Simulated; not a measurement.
**ErC4: a trial structure relaxed**

The task: take a trial cell of ErC4 to zero force and stress.

Method: DFT PBE, scalar-relativistic, plane waves, PAW; 4f electrons in the core of a trivalent norm-conserving potential.

1 further run of the same task is left out (it didn't finish).

**1. The structure to begin with**

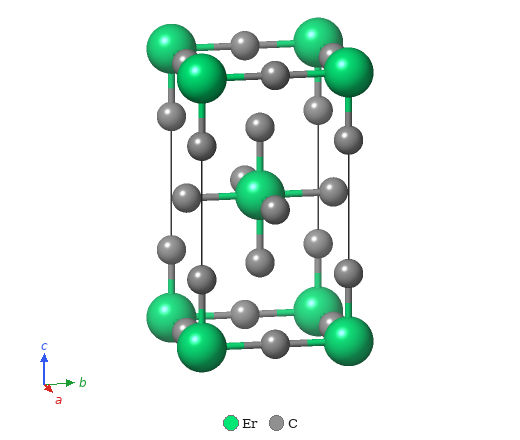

The starting structure, seen slightly off an axis (erbium green, carbon grey). Atoms on the faces are drawn again on the opposite ones. The cell drawn here is the conventional one.

Structure file:

```cif
data_structure
_symmetry_space_group_name_H-M 'I4/mmm'
_symmetry_Int_Tables_number 139
_cell_length_a 4.2643
_cell_length_b 4.2643
_cell_length_c 7.8126
_cell_angle_alpha 90.000
_cell_angle_beta 90.000
_cell_angle_gamma 90.000
_cell_volume 142.07
loop_
_atom_site_label
_atom_site_type_symbol
_atom_site_symmetry_multiplicity
_atom_site_Wyckoff_symbol
_atom_site_fract_x
_atom_site_fract_y
_atom_site_fract_z
_atom_site_occupancy
Er1 Er 2 a 0.00000 0.00000 0.00000 1
C1 C 4 e 0.50000 0.50000 0.24815 1
C2 C 4 c 0.00000 0.50000 0.00000 1
```

A structure generator made this guess: species swapped into a database cell of PbF4 (I4/mmm, No. 139), with Er on the Pb sites and C on the F sites. The dimensions are guesses.

**2. The guess as it stands, on a coarse mesh**

Input file input.yaml:

```yaml
crystal:
  lattice:
    - [-2.1321732, 2.1321732, 3.90630963]
    - [2.1321732, -2.1321732, 3.90630963]
    - [2.1321732, 2.1321732, -3.90630963]
  atoms:
    - { symbol: Er, position: [0.0, 0.0, 0.0] }
    - { symbol: C, position: [0.74815279, 0.74815279, 0.0] }
    - { symbol: C, position: [0.5, 0.0, 0.5] }
    - { symbol: C, position: [0.0, 0.5, 0.5] }
    - { symbol: C, position: [0.25184721, 0.25184721, 0.0] }
basis:
  ecutwfc: 770
kpoints:
  mp_grid: { grid: [6, 6, 6] }
hamiltonian:
  xc: pbe
  pseudopotentials:
    kind: paw
    paw: { Er: "pseudopotentials/pbe/nc/lanthanide_3plus/Er.nc.paw" }
scf:
  occupations: { method: gaussian, width: 0.1 }
  lower_state_search: "off"
output:
  forces: true
  stress: true
  eigenvalues: true
```

Started as:

```console
dft run input.yaml --threads 1 --pin off --max-ram 2560MiB --backend cpu --events-out ev --progress --plain --runs-dir out
```

Log, cut to the lines that bear on the results:

```text
[...]
SCF converged after 8 iterations
Free energy (F): -2210.826530 eV
[...]
E sigma→0 (E₀):  -2210.816217 eV
Entropy (-TS):   -0.020626 eV (-4.125 meV/atom)
Fermi energy:    5.902294 eV
[...]
--- Forces (eV/Å), atoms counted from 1 ---
  atom   1  Er     0.00000000     0.00000000     0.00000000
  atom   2  C      0.00000000     0.00000000    -5.29058009
  atom   3  C      0.00000000     0.00000000     0.00000000
  atom   4  C      0.00000000     0.00000000     0.00000000
  atom   5  C     -0.00000000    -0.00000000     5.29058009
[...]
--- Stress (GPa, compression-positive) ---
        7.870034       0.000000       0.000000
        0.000000       7.870034       0.000000
        0.000000      -0.000000      27.515210
  P = ⅓ Tr σ = 14.4184 GPa (144.184 kbar)
--- Band table (eV; the first three rows and the last of 30) ---
  k-point 0: bands = ["-41.7835", "-16.9415", "-16.2225", "-16.2225", "-5.4157", "-2.9831", "-2.6909", "-0.5532", "3.8485", "3.8485", "5.1314", "5.2448", "5.6285", "5.6285", "5.8534", "7.3488", "7.3488", "8.4922", "8.4922"]
[...]
```

Run time: 14 s. Hardware: 1 thread of Intel Xeon at 2.50GHz (Skylake/Cascade Lake), shared host; peak memory 0.42 GiB.

From the probe: pressure 14.4 GPa, largest force 5.29 eV/Å, gap on this mesh none (metal). A cheap, loose relaxation comes first.

**3. Rough relaxation on the coarse mesh**

Changes to input.yaml since step 2:

```diff
@@ -27 +27,6 @@
   eigenvalues: true
+relax:
+  adjacent_minimum: "off"
+  f_tol: 0.04
+  max_steps: 70
+  cell: { stress_tol: 0.4 }
```

Started as:

```console
dft run input.yaml --threads 1 --pin off --max-ram 2560MiB --backend cpu --events-out ev --progress --plain --runs-dir out
```

Log:

```text
Warning: RAYON_NUM_THREADS=1 ignored (pool sized by the plan → 1); use --threads N
Er: read from a norm-conserving record beside PAW files; such a site has no one-centre terms, and under a hybrid no exact exchange with its core (scaled_semilocal), whatever hamiltonian.pseudopotentials.frozen_core_exchange says
Engine: dft, x86_64-unknown-linux-gnu
Pseudopotentials: kind: paw
Pseudopotential: Er, nc, valence charge 11, recommended cutoff 761.918815 eV (normal), <dir>
Pseudopotential: C, paw, valence charge 4, recommended cutoff 420 eV (normal), C.paw
Functional definition: PBE
  parameter kappa = 0.804
  parameter beta = 0.06672455060314922
  exchange = pbe_x(kappa = kappa, mu = beta*pi^2/3)
  correlation = pbe_c(beta = beta)
Crystal: 5 atoms, lattice volume = 71.035 Å³
Basis set: ecut = 770 eV, 3505 PW (Γ), exchange–correlation on 90×90×90 points (8 copies of the dense FFT grid, shifted against one another)
Bands: 19, of which v1, the nominal top of the filled ones, is band 14 counted from 1 (13 counted from 0)
Symmetry: 16 space group operations
Space group: I4/mmm (ITA 139), of the structure as read, at distance tolerance 4.1e-5 Å
k-points: 30 of 216
Non-local potential: Er, projectors of the file, l = 0: 2, l = 1: 2, l = 2: 2, l = 3: 1
Non-local potential: C, projectors of the file, l = 0: 2, l = 1: 2, l = 2: 1
PAW form: soft (Blöchl's): semilocal exchange-correlation on the pseudo side does not see the compensation charge
PAW one-centre angular grid: C, 110 points (default); XC on 64 Gauss nodes
Initial density: superposition of atomic densities (chi_scale 0.1, normalization cell, long waves kept (reshape's long-wave potential 0.00 eV rms))
Initial wavefunctions: pseudopotential atomic-orbital guess
Functional: x = pbe(κ = 0.804, μ = 0.2195149727645171), c = pbe(β = 0.06672455060314922)
SCF iter   1: F=—  HF=-2213.796321 eV  |F-HF|=—  |Δ(HF+E_count)|=         —  Δρ=9.93e-2  dr2=1.39e1  ethr=3.10e-3  ⟨swp⟩=5.4  Hψ=2715  notcnv=0
preconditioner: auto → Kerker (q_TF=auto, 2.322 Å⁻¹)  [metal: Δε(μ)=0.003 eV  Ē_g=6.115 eV  σ=0.100 eV  W_gap=0.02  n_scr=14 (ndim 8)  ℏωp=19.2 eV  f_vac=0.000  D(μ)=4.76/eV (n_scr^D=60)]
SCF iter   2: F=—  HF=-2211.428412 eV  |F-HF|=—  |Δ(HF+E_count)|=    2.37e0  Δρ=4.08e-2  dr2=2.66e0  ethr=3.10e-3  ⟨swp⟩=2.9  Hψ=1283  notcnv=0  defer=20
SCF iter   3: F=—  HF=-2210.835884 eV  |F-HF|=—  |Δ(HF+E_count)|=   5.93e-1  Δρ=9.39e-3  dr2=7.40e-2  ethr=3.10e-3  ⟨swp⟩=2.5  Hψ=1016  notcnv=0  defer=21
SCF iter   4: F=—  HF=-2210.824979 eV  |F-HF|=—  |Δ(HF+E_count)|=   1.09e-2  Δρ=2.57e-3  dr2=5.08e-3  ethr=2.74e-4  ⟨swp⟩=2.9  Hψ=1220  notcnv=0  defer=19
SCF iter   5: F=—  HF=-2210.826127 eV  |F-HF|=—  |Δ(HF+E_count)|=   1.15e-3  Δρ=6.66e-4  dr2=2.93e-4  ethr=1.88e-5  ⟨swp⟩=2.1  Hψ=838  notcnv=0  defer=19
SCF iter   6: F=—  HF=-2210.826460 eV  |F-HF|=—  |Δ(HF+E_count)|=   3.33e-4  Δρ=1.36e-4  dr2=1.29e-5  ethr=1.08e-6  ⟨swp⟩=2.0  Hψ=818  notcnv=0  defer=19
SCF iter   7: F=—  HF=-2210.826529 eV  |F-HF|=—  |Δ(HF+E_count)|=   6.97e-5  Δρ=2.93e-5  dr2=3.80e-7  ethr=4.79e-8  ⟨swp⟩=2.0  Hψ=856  notcnv=0  defer=18
SCF iter   8: F=-2210.826530 eV  HF=-2210.826530 eV  |F-HF|=3.06e-8  |Δ(HF+E_count)|=   4.78e-7  Δρ=6.33e-6  dr2=2.06e-8  ethr=3.70e-10  ⟨swp⟩=8.9  Hψ=2794  notcnv=0
SCF 1 converged in 8 iterations: F = -2210.826530 eV  dr2 = 2.06e-8
relax step   1: F+E_penalty+E_count = -2210.82652973 eV  Δ(F+E_penalty+E_count) = +0.000e0 eV  max|allowed force component| = 5.291e0 eV/Å  Δτ_max = 0.0000 Å  P = +14.418 GPa  Ω = 71.035 Å³  (8 SCF iters, dr2 threshold 1.00e-7 eV, accepted)
Crystal: 5 atoms, lattice volume = 71.767 Å³
Basis set: ecut = 770 eV, 3457 PW (Γ), exchange–correlation on 90×90×90 points (8 copies of the dense FFT grid, shifted against one another)
Initial density: handed on by an earlier stage of this run
Initial wavefunctions: those handed on with the density
iter 1 solved again at ethr=6.39e-4 eV; its pass at ethr=3.10e-3 eV (dr2=1.73e-1 eV) is discarded
SCF iter   1: F=—  HF=-2212.600809 eV  |F-HF|=—  |Δ(HF+E_count)|=         —  Δρ=1.74e-2  dr2=1.71e-1  ethr=6.39e-4  ⟨swp⟩=1.0  Hψ=3962  notcnv=0
preconditioner: auto → Kerker (q_TF=auto, 2.318 Å⁻¹)  [metal: Δε(μ)=0.033 eV  Ē_g=5.842 eV  σ=0.100 eV  W_gap=0.18  n_scr=14 (ndim 8)  ℏωp=19.1 eV  f_vac=0.000  D(μ)=3.06/eV (n_scr^D=22)]
SCF iter   2: F=—  HF=-2212.574492 eV  |F-HF|=—  |Δ(HF+E_count)|=   2.63e-2  Δρ=9.09e-3  dr2=5.03e-2  ethr=6.33e-4  ⟨swp⟩=1.0  Hψ=571  notcnv=0
SCF iter   3: F=—  HF=-2212.564116 eV  |F-HF|=—  |Δ(HF+E_count)|=   1.04e-2  Δρ=1.32e-3  dr2=1.58e-3  ethr=1.86e-4  ⟨swp⟩=2.5  Hψ=830  notcnv=0
SCF iter   4: F=—  HF=-2212.564042 eV  |F-HF|=—  |Δ(HF+E_count)|=   7.38e-5  Δρ=2.61e-4  dr2=4.49e-5  ethr=5.84e-6  ⟨swp⟩=2.4  Hψ=870  notcnv=0
SCF iter   5: F=—  HF=-2212.564119 eV  |F-HF|=—  |Δ(HF+E_count)|=   7.71e-5  Δρ=6.65e-5  dr2=3.40e-6  ethr=1.66e-7  ⟨swp⟩=2.3  Hψ=889  notcnv=0
SCF iter   6: F=-2212.564123 eV  HF=-2212.564123 eV  |F-HF|=1.38e-7  |Δ(HF+E_count)|=   3.40e-6  Δρ=1.31e-5  dr2=9.61e-8  ethr=1.85e-9  ⟨swp⟩=7.1  Hψ=3001  notcnv=0
SCF 2 converged in 6 iterations: F = -2212.564123 eV  dr2 = 9.61e-8
relax step   2: F+E_penalty+E_count = -2212.56412271 eV  Δ(F+E_penalty+E_count) = -1.738e0 eV  max|allowed force component| = 4.050e0 eV/Å  Δτ_max = 0.1940 Å  P = +5.396 GPa  Ω = 71.767 Å³  energy of the carried Pulay correction = -2.368e-5 eV  (6 SCF iters, dr2 threshold 5.00e-7 eV, accepted)
Crystal: 5 atoms, lattice volume = 71.108 Å³
Basis set: ecut = 770 eV, 3433 PW (Γ), exchange–correlation on 90×90×90 points (8 copies of the dense FFT grid, shifted against one another)
iter 1 solved again at ethr=1.03e-3 eV; its pass at ethr=3.10e-3 eV (dr2=2.77e-1 eV) is discarded
SCF iter   1: F=—  HF=-2213.863349 eV  |F-HF|=—  |Δ(HF+E_count)|=         —  Δρ=2.10e-2  dr2=2.81e-1  ethr=1.03e-3  ⟨swp⟩=1.1  Hψ=3780  notcnv=0
preconditioner: auto → Kerker (q_TF=auto, 2.322 Å⁻¹)  [metal: Δε(μ)=0.027 eV  Ē_g=6.036 eV  σ=0.100 eV  W_gap=0.15  n_scr=14 (ndim 8)  ℏωp=19.2 eV  f_vac=0.000  D(μ)=5.11/eV (n_scr^D=60)]
SCF iter   2: F=—  HF=-2213.828683 eV  |F-HF|=—  |Δ(HF+E_count)|=   3.47e-2  Δρ=1.03e-2  dr2=6.99e-2  ethr=1.03e-3  ⟨swp⟩=1.0  Hψ=570  notcnv=0
SCF iter   3: F=—  HF=-2213.818229 eV  |F-HF|=—  |Δ(HF+E_count)|=   1.05e-2  Δρ=1.26e-3  dr2=1.26e-3  ethr=2.59e-4  ⟨swp⟩=2.2  Hψ=781  notcnv=0
SCF iter   4: F=—  HF=-2213.818215 eV  |F-HF|=—  |Δ(HF+E_count)|=   1.43e-5  Δρ=2.25e-4  dr2=5.11e-5  ethr=4.68e-6  ⟨swp⟩=2.6  Hψ=934  notcnv=0
SCF iter   5: F=—  HF=-2213.818270 eV  |F-HF|=—  |Δ(HF+E_count)|=   5.55e-5  Δρ=6.91e-5  dr2=4.01e-6  ethr=1.89e-7  ⟨swp⟩=1.5  Hψ=677  notcnv=0
SCF iter   6: F=-2213.818273 eV  HF=-2213.818273 eV  |F-HF|=1.22e-7  |Δ(HF+E_count)|=   2.40e-6  Δρ=1.51e-5  dr2=1.38e-7  ethr=1.85e-9  ⟨swp⟩=6.9  Hψ=2931  notcnv=0
SCF 3 converged in 6 iterations: F = -2213.818273 eV  dr2 = 1.38e-7
relax step   3: F+E_penalty+E_count = -2213.81827279 eV  Δ(F+E_penalty+E_count) = -1.254e0 eV  max|allowed force component| = 2.810e0 eV/Å  Δτ_max = 0.1945 Å  P = -0.385 GPa  Ω = 71.108 Å³  energy of the carried Pulay correction = -2.364e-6 eV  (6 SCF iters, dr2 threshold 5.00e-7 eV, accepted)
[... from here on, the SCF cycles and remarks between the steps are left out ...]
relax step   4: F+E_penalty+E_count = -2214.91779908 eV  Δ(F+E_penalty+E_count) = -1.100e0 eV  max|allowed force component| = 3.279e0 eV/Å  Δτ_max = 0.1946 Å  P = -2.601 GPa  Ω = 68.756 Å³  energy of the carried Pulay correction = +7.532e-5 eV  (6 SCF iters, dr2 threshold 5.00e-7 eV, accepted)
relax step   5: F+E_penalty+E_count = -2216.58847450 eV  Δ(F+E_penalty+E_count) = -1.671e0 eV  max|allowed force component| = 4.713e0 eV/Å  Δτ_max = 0.1947 Å  P = -4.318 GPa  Ω = 66.145 Å³  energy of the carried Pulay correction = +1.647e-4 eV  (6 SCF iters, dr2 threshold 5.00e-7 eV, accepted)
relax step   6: F+E_penalty+E_count = -2218.67592378 eV  Δ(F+E_penalty+E_count) = -2.087e0 eV  max|allowed force component| = 5.068e0 eV/Å  Δτ_max = 0.1949 Å  P = -3.468 GPa  Ω = 63.723 Å³  energy of the carried Pulay correction = +2.507e-4 eV  (6 SCF iters, dr2 threshold 5.00e-7 eV, accepted)
relax step   7: F+E_penalty+E_count = -2219.86006840 eV  Δ(F+E_penalty+E_count) = -1.184e0 eV  max|allowed force component| = 2.022e0 eV/Å  Δτ_max = 0.1997 Å  P = +11.910 GPa  Ω = 62.011 Å³  energy of the carried Pulay correction = +3.134e-4 eV  (8 SCF iters, dr2 threshold 5.00e-7 eV, accepted)
relax step   8: F+E_penalty+E_count = -2220.28534549 eV  Δ(F+E_penalty+E_count) = -4.253e-1 eV  max|allowed force component| = 7.498e-1 eV/Å  Δτ_max = 0.0507 Å  P = +8.241 GPa  Ω = 62.500 Å³  energy of the carried Pulay correction = +2.953e-4 eV  (6 SCF iters, dr2 threshold 5.00e-7 eV, accepted)
relax step   9: F+E_penalty+E_count = -2220.66208410 eV  Δ(F+E_penalty+E_count) = -3.767e-1 eV  max|allowed force component| = 3.489e0 eV/Å  Δτ_max = 0.0105 Å  P = +12.443 GPa  Ω = 63.749 Å³  energy of the carried Pulay correction = +2.497e-4 eV  (7 SCF iters, dr2 threshold 5.00e-7 eV, accepted)
relax step  10: F+E_penalty+E_count = -2220.90605721 eV  Δ(F+E_penalty+E_count) = -2.440e-1 eV  max|allowed force component| = 1.178e0 eV/Å  Δτ_max = 0.0106 Å  P = +2.397 GPa  Ω = 68.741 Å³  energy of the carried Pulay correction = +7.581e-5 eV  (6 SCF iters, dr2 threshold 5.00e-7 eV, accepted)
relax step  11: F+E_penalty+E_count = -2220.92022509 eV  Δ(F+E_penalty+E_count) = -1.417e-2 eV  max|allowed force component| = 1.389e-1 eV/Å  Δτ_max = 0.0093 Å  P = -0.125 GPa  Ω = 69.790 Å³  energy of the carried Pulay correction = +4.085e-5 eV  (6 SCF iters, dr2 threshold 5.00e-7 eV, accepted)
relax step  12: F+E_penalty+E_count = -2220.92035616 eV  Δ(F+E_penalty+E_count) = -1.311e-4 eV  max|allowed force component| = 3.731e-2 eV/Å  Δτ_max = 0.0016 Å  P = +0.002 GPa  Ω = 69.804 Å³  energy of the carried Pulay correction = +4.036e-5 eV  (6 SCF iters, dr2 threshold 5.00e-7 eV, accepted)
Initial wavefunctions: pseudopotential atomic-orbital guess (no wavefunctions were taken with the density)
iter 1 solved again at ethr=2.74e-7 eV; its pass at ethr=3.10e-3 eV (dr2=7.40e-5 eV) is discarded
SCF iter   1: F=—  HF=-2220.925269 eV  |F-HF|=—  |Δ(HF+E_count)|=         —  Δρ=4.10e-4  dr2=7.41e-6  ethr=2.74e-7  ⟨swp⟩=3.6  Hψ=4143  notcnv=0
preconditioner: auto → Kerker (q_TF=auto, 2.329 Å⁻¹)  [metal: Δε(μ)=0.047 eV  Ē_g=7.516 eV  σ=0.100 eV  W_gap=0.25  n_scr=14 (ndim 8)  ℏωp=19.4 eV  f_vac=0.000  D(μ)=2.27/eV (n_scr^D=14)]
SCF iter   2: F=—  HF=-2220.925290 eV  |F-HF|=—  |Δ(HF+E_count)|=   2.07e-5  Δρ=2.14e-4  dr2=2.01e-6  ethr=2.74e-8  ⟨swp⟩=2.1  Hψ=891  notcnv=0
SCF iter   3: F=—  HF=-2220.925349 eV  |F-HF|=—  |Δ(HF+E_count)|=   5.91e-5  Δρ=3.70e-6  dr2=3.71e-9  ethr=7.43e-9  ⟨swp⟩=2.2  Hψ=948  notcnv=0
iter 4 did not close the SCF: its close was put off for the readings that it lacked (scf_convergence_deferred on its scf_iter line)
SCF iter   4: F=-2220.925349 eV  HF=-2220.925349 eV  |F-HF|=5.05e-11  |Δ(HF+E_count)|=  8.31e-10  Δρ=9.92e-7  dr2=3.07e-10  ethr=1.38e-11  ⟨swp⟩=2.0  Hψ=972  notcnv=0
iter 5 did not close the SCF: its close was put off for the readings that it lacked (scf_convergence_deferred on its scf_iter line)
SCF iter   5: F=-2220.925349 eV  HF=-2220.925349 eV  |F-HF|=9.09e-13  |Δ(HF+E_count)|=  5.91e-11  Δρ=1.19e-7  dr2=6.04e-12  ethr=1.14e-12  ⟨swp⟩=2.0  Hψ=958  notcnv=0
SCF iter   6: F=-2220.925349 eV  HF=-2220.925349 eV  |F-HF|=9.09e-13  |Δ(HF+E_count)|=  1.36e-12  Δρ=3.02e-8  dr2=8.52e-13  ethr=1.00e-12  ⟨swp⟩=2.0  Hψ=1543  notcnv=0
SCF 13 converged in 6 iterations: F = -2220.925349 eV  dr2 = 8.52e-13
relax step  13: F+E_penalty+E_count = -2220.92534874 eV  Δ(F+E_penalty+E_count) = -4.993e-3 eV  max|allowed force component| = 3.700e-2 eV/Å  Δτ_max = 0.0000 Å  P = +0.126 GPa  Ω = 69.804 Å³  stress off target by 1.37e-1 GPa  SCF on the basis re-selected at this cell (its energy is not comparable with the rows above)  (6 SCF iters)
basis re-selected at this cell: Δ(F+E_penalty+E_count) = -4.993e-3 eV, ΔP = +0.124 GPa vs the last step (what re-selecting the basis moved, of the pressure what is left beyond the Pulay correction that the steps carried, after the strain that the cell walked since its last selection, with what the two solves' SCF thresholds leave and, on support functions, any second-order correction that the steps lacked; it is no measure of the basis error at this ecutwfc). This SCF's stress stands 1.37e-1 GPa from its target on what of the cell is left free (relax.cell.stress_tol is 4.00e-1 GPa) and its largest allowed force component is 3.70e-2 eV/Å (relax.f_tol is 4.00e-2 eV/Å): within both
SCF converged after 6 iterations
Free energy (F): -2220.925349 eV
Harris-Foulkes:  -2220.925349 eV  (|F-HF|=9.09e-13)
Internal energy: -2220.913995 eV  (E = F + TS)
E sigma→0 (E₀):  -2220.919672 eV
Entropy (-TS):   -0.011353 eV (-2.271 meV/atom)
Fermi energy:    6.585779 eV
--- Per-component energies (eV) ---
  E_band       = -153.794083
  E_kinetic    = 626.791973
  E_local      = -987.703130  (includes V_loc(G=0)·N_el)
  E_nonlocal   = 108.847733
  E_hartree    = 276.395654
  E_xc         = -497.262672
  E_vxc        = -433.968342  (∫ρ·V_xc dr)
  E_paw        = -392.193622  (= ΣΔE_a)
  E_vpaw       = -20.553632  (= ΣTr[D̂ρ^β])
  E_aug_tail   = 0.000001  (compensation charges beyond the density's cutoff)
  E_ewald      = -1355.789931
  E_smearing   = -0.011353  (= −TS)
  E_closure    = -0.000000  (closes the sum)
  Σ components = -2220.925349   (vs F -2220.925349, Δ=0.00e0)
--- Forces (eV/Å), atoms counted from 1 ---
  atom   1  Er     0.00000000     0.00000000    -0.00000000
  atom   2  C      0.00000000    -0.00000000     0.03699915
  atom   3  C     -0.00000000     0.00000000     0.00000000
  atom   4  C      0.00000000     0.00000000     0.00000000
  atom   5  C      0.00000000     0.00000000    -0.03699915
  max |Σ_I F_I| component: 6.94e-18 eV/Å
--- Stress (GPa, compression-positive) ---
        0.137248      -0.000000       0.000000
       -0.000000       0.137248      -0.000000
        0.000000      -0.000000       0.102931
  P = ⅓ Tr σ = 0.1258 GPa (1.258 kbar)
--- Band table (eV; the first three rows and the last of 30) ---
  k-point 0: bands = ["-42.3800", "-16.3618", "-16.3618", "-16.3022", "-7.8068", "-2.2109", "-1.5980", "2.3729", "2.5352", "2.5352", "3.4348", "5.6668", "7.1849", "7.1849", "7.7310", "7.7310", "8.6235", "9.8832", "10.2652"]
  k-point 1: bands = ["-42.3798", "-16.3784", "-16.3682", "-16.3065", "-7.6852", "-2.3926", "-1.6171", "2.2772", "2.8047", "3.0421", "3.6058", "4.9451", "6.2705", "6.5391", "8.3116", "8.4878", "8.8361", "9.4071", "9.7444"]
  k-point 2: bands = ["-42.3794", "-16.4094", "-16.3809", "-16.3150", "-7.4741", "-2.5708", "-1.6097", "2.1273", "3.0506", "4.1530", "4.2937", "4.3699", "4.8852", "5.4885", "7.8381", "8.1393", "8.5083", "9.8015", "10.5259"]
  k-point 29: bands = ["-42.3787", "-16.3830", "-16.3830", "-16.3452", "-7.5268", "-2.4727", "-1.4120", "1.0141", "1.9851", "1.9851", "3.8337", "6.6207", "7.3782", "7.3782", "8.7610", "10.3015", "10.3015", "10.3598", "10.3598"]
--- Relaxed structure (12 steps of the walk, 12 accepted, 1 SCFs on fresh bases) ---
  F+E_penalty+E_count = -2220.92534874 eV   max|allowed force component| = 3.700e-2 eV/Å   (the final SCF, on the basis selected at the relaxed cell)
  cell:  # Å, volume = 69.8044 Å³
    - [-2.392742333575112, 2.392742333575112, 3.048112185510957]
    - [2.392742333575112, -2.392742333575112, 3.048112185510957]
    - [2.392742333575112, 2.392742333575112, -3.048112185510957]
  atoms:
    - { symbol: Er, position: [1.3322472924222403e-18, 1.33224729242224e-18, -2.3960494805120557e-34] }
    - { symbol: C, position: [0.6055839890471952, 0.6055839890471952, -1.9677912572184774e-34] }
    - { symbol: C, position: [0.5000000000000001, 1.3322472924222408e-18, 0.5000000000000001] }
    - { symbol: C, position: [1.3322472924222403e-18, 0.5000000000000001, 0.5000000000000001] }
    - { symbol: C, position: [0.3944160109528049, 0.3944160109528049, -1.6612881563837242e-34] }
```

Wall time 3.2 min (1 thread of Intel Xeon at 2.50GHz (Skylake/Cascade Lake), shared host); peak memory 0.45 GiB.

Relaxation path:

```
step  energy from step 1 (eV/cell)  largest force component (eV/Å)  pressure (GPa)  volume (Å³)
   1                        0.0000                          5.2906           14.42        71.03
   2                       -1.7376                          4.0504            5.40        71.77
   3                       -2.9917                          2.8096           -0.39        71.11
   4                       -4.0913                          3.2795           -2.60        68.76
   5                       -5.7619                          4.7134           -4.32        66.14
   6                       -7.8494                          5.0682           -3.47        63.72
   7                       -9.0335                          2.0215           11.91        62.01
   8                       -9.4588                          0.7498            8.24        62.50
   9                       -9.8356                          3.4893           12.44        63.75
  10                      -10.0795                          1.1779            2.40        68.74
  11                      -10.0937                          0.1389           -0.13        69.79
  12                      -10.0938                          0.0373            0.00        69.80
  13                      -10.0988                          0.0370            0.13        69.80
```

Step 1 is the start. Step 13 repeats the geometry before it on a plane-wave basis chosen anew for that cell, so its energy need not be comparable with the rows above.

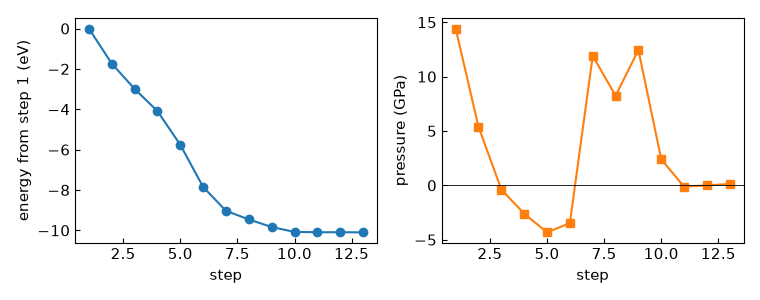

Energy and pressure along the relaxation.

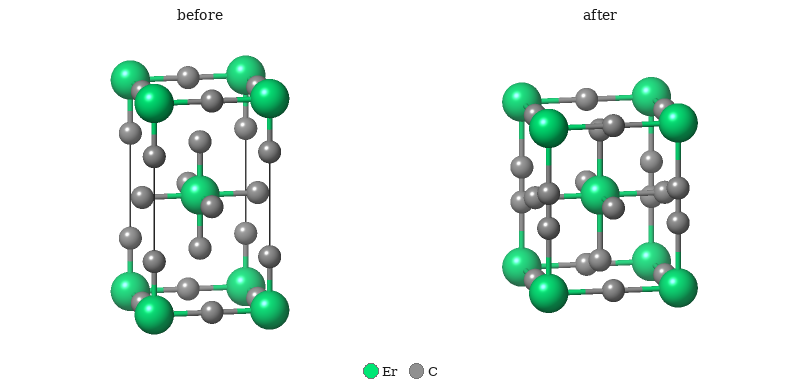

The structure before (left) and after (right) the relaxation, drawn at the same scale.

Lengths and angles in the start's conventional setting:

|  | before | after | change |
| --- | --- | --- | --- |
| a (Å) | 4.264 | 4.785 | +12.2 % |
| b (Å) | 4.264 | 4.785 | +12.2 % |
| c (Å) | 7.813 | 6.096 | -22.0 % |
| volume (Å³/atom) | 14.21 | 13.96 | -1.7 % |
| shortest distance (Å) | 1.968 | 1.287 | -34.6 % |
| space group (0.01 Å) | I4/mmm | I4/mmm | same |

The run keeps the 16 symmetry operations of the start, so it could not have lowered the symmetry.

(Part 1 of 2 ends here.)
